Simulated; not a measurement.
**BaTiO3 (P4mm): scan of the Hubbard U from a Python script**

A script is to give a scan of the Hubbard U; the system is BaTiO3 (P4mm).

The COD entry's cell or inner coordinates are ideal or old and differ from later refinements, so a difference from it is no clean test against experiment.

Computed with the Python package of the program. Level of theory: DFT PBEsol+U, plane waves, PAW.

## 1. The structure

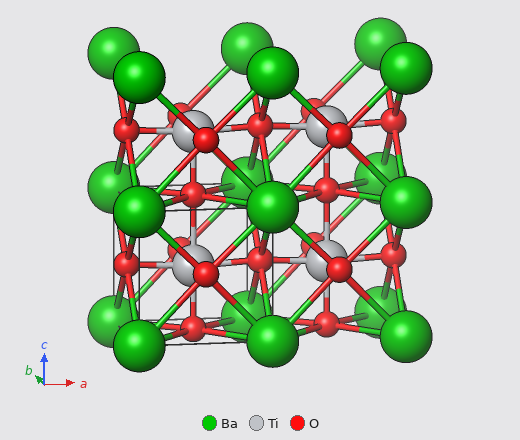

The structure that the script starts from, seen slightly off an axis (barium green, titanium light grey, oxygen red). 2×1×2 cells are drawn. Atoms on cell faces are repeated.

No structure file is read: the coordinates are typed or built in the script.

## 2. Script

File run_plus_u.py:

```python
'''DFT+U scan for BaTiO3.'''

import warnings

import dft
import numpy as np
from tabulate import tabulate


def count_gap(report):
    # lowest empty less highest filled band, counting bands; zero where they overlap
    return max(report.get('gap_by_band_count_ev') or 0.0, 0.0)

warnings.simplefilter('ignore', dft.DeckWarning)

lattice = dft.Lattice.of(
    [3.9998, 0.0, 0.0],
    [0.0, 3.9998, 0.0],
    [0.0, 0.0, 4.018],
)
sites = [
    ('Ba', [0.0, 0.0, 0.0]),
    ('Ti', [0.5, 0.5, 0.49]),
    ('O', [0.5, 0.5, 0.019]),
    ('O', [0.5, 0.0, 0.517]),
    ('O', [0.0, 0.5, 0.517]),
]
batio3 = dft.Crystal(lattice=lattice)
for symbol, position in sites:
    batio3 = batio3.atom(symbol, position)

job = batio3.calculation().functional('PBEsol').occupations('fixed').basis(550).kpoints(6).band_table()
rows = []
for u in [2.0, 4.0, 6.0, 8.0]:
    r = job.hubbard('Ti', 'd', u_eff=u).run().report
    shell = r['hubbard']['n_scf']
    rows.append((u, count_gap(r), sum(shell) / len(shell), r['n_iterations']))
print(tabulate(rows, headers=['U_eff eV', 'gap by band count eV', 'Ti d occupation (projector)', 'iterations'], floatfmt='.4f', tablefmt='github'))
```

## 3. What the engine is handed

The engine receives this input (first run):

```yaml
crystal:
  lattice:
    - [3.9998, 0.0, 0.0]
    - [0.0, 3.9998, 0.0]
    - [0.0, 0.0, 4.018]
  atoms:
    - { symbol: Ba, position: [0.0, 0.0, 0.0] }
    - { symbol: Ti, position: [0.5, 0.5, 0.49] }
    - { symbol: O, position: [0.5, 0.5, 0.019] }
    - { symbol: O, position: [0.5, 0.0, 0.517] }
    - { symbol: O, position: [0.0, 0.5, 0.517] }
basis:
  ecutwfc: 550.0
kpoints:
  mp_grid:
    grid: [6, 6, 6]
hamiltonian:
  xc: pbesol
  hubbard:
    - { species: Ti, l: d, u_eff: 2.0 }
scf:
  occupations:
    method: fixed
output:
  eigenvalues: true
```

## 4. Launch

Command:

```sh
$ python run_plus_u.py
```

The log of the run:

```text
|   U_eff eV |   gap by band count eV |   Ti d occupation (projector) |   iterations |
|------------|------------------------|-------------------------------|--------------|
|     2.0000 |                 2.0025 |                        2.2969 |           10 |
|     4.0000 |                 2.2505 |                        2.2067 |            9 |
|     6.0000 |                 2.5453 |                        2.1114 |            9 |
|     8.0000 |                 2.8979 |                        2.0117 |           10 |
```

Wall time 44 s (1 thread of Arm Neoverse V2, shared host); peak memory 0.48 GiB.

## 5. Inputs of later runs

The engine's inputs for the other runs:

Run 2, against run 1:

```diff
@@ -20 +20 @@
-    - { species: Ti, l: d, u_eff: 2.0 }
+    - { species: Ti, l: d, u_eff: 4.0 }
```

Run 3, against run 1:

```diff
@@ -20 +20 @@
-    - { species: Ti, l: d, u_eff: 2.0 }
+    - { species: Ti, l: d, u_eff: 6.0 }
```

Run 4, against run 1:

```diff
@@ -20 +20 @@
-    - { species: Ti, l: d, u_eff: 2.0 }
+    - { species: Ti, l: d, u_eff: 8.0 }
```

## 6. The engine's runs

One row for each of the 4 runs:

| run | U (eV) | energy (eV/atom) | gap on the mesh (eV) | SCF cycles | CPU time (s) |
| --- | --- | --- | --- | --- | --- |
| 1 | 2.0 | -2005.1400 | 2.00 | 10 | 11 |
| 2 | 4.0 | -2004.7961 | 2.25 | 9 | 10 |
| 3 | 6.0 | -2004.4641 | 2.55 | 9 | 10 |
| 4 | 8.0 | -2004.1454 | 2.90 | 10 | 11 |

Totals under unlike functionals or potentials can't be compared directly.

## 7. Outcome

| quantity | value |
| --- | --- |
| runs compared | 4 |
| gap on the mesh | 2.00 (U = 2.0) to 2.90 eV (U = 8.0) |

What this shows: From U = 2 to 8 eV the gap on the mesh goes from 2.00 eV to 2.90 eV. What to keep in mind:
- The run is spin-unpolarised.
- The Fermi level of a run with fixed occupations marks the highest occupied state on its mesh, not mid-gap.
- Of the deposited cell: the entry's cell lengths or inner coordinates differ somewhat from later room-temperature determinations.
- Gaps and levels are Kohn-Sham values on a finite set of k-points, without spin-orbit coupling.
- Shell occupations and the effect of U depend on the projectors; a run with no .spin step is spin-unpolarised, and each U may end in a state that isn't the lowest.
